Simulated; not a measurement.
# Relaxation around P on the Ge site in Ge₃N₄

P on the Ge site in Ge₃N₄, a crystal with space group P6₃/m: neutral, in a supercell of 56 atoms whose total spin moment was set to 1 μB. The atoms were relaxed with PBEsol.

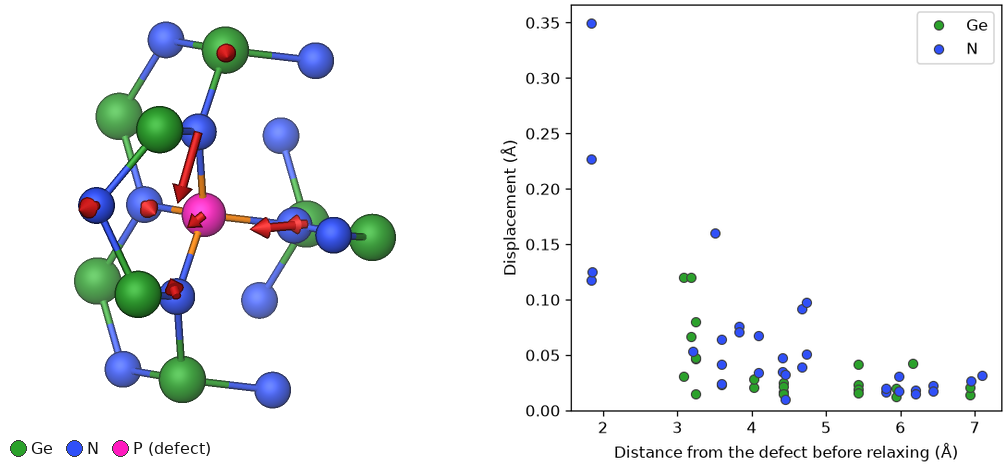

Left: the surroundings of the defect before relaxing, with arrows 4 times as long as the displacements. Right: how far each other atom moves.

The nearest neighbours of the P atom are four N. Their distance from it shrinks from 1.84 to 1.66 Å on average. They don't all do so alike: afterwards they lie between 1.61 and 1.70 Å away. P itself leaves the site's centre by 0.10 Å. The largest displacement of another atom is 0.35 Å; beyond 4.0 Å, half the shortest distance between a defect and its periodic image, no atom moves by more than 0.10 Å.

Cost of the run (relaxation of atoms, PBEsol, spin-polarised, Ge23PN32, 56 atoms, k-mesh 1×1×1, cutoff 420 eV): 5.5 min of wall time on 4 threads of Arm Neoverse V2, shared host.
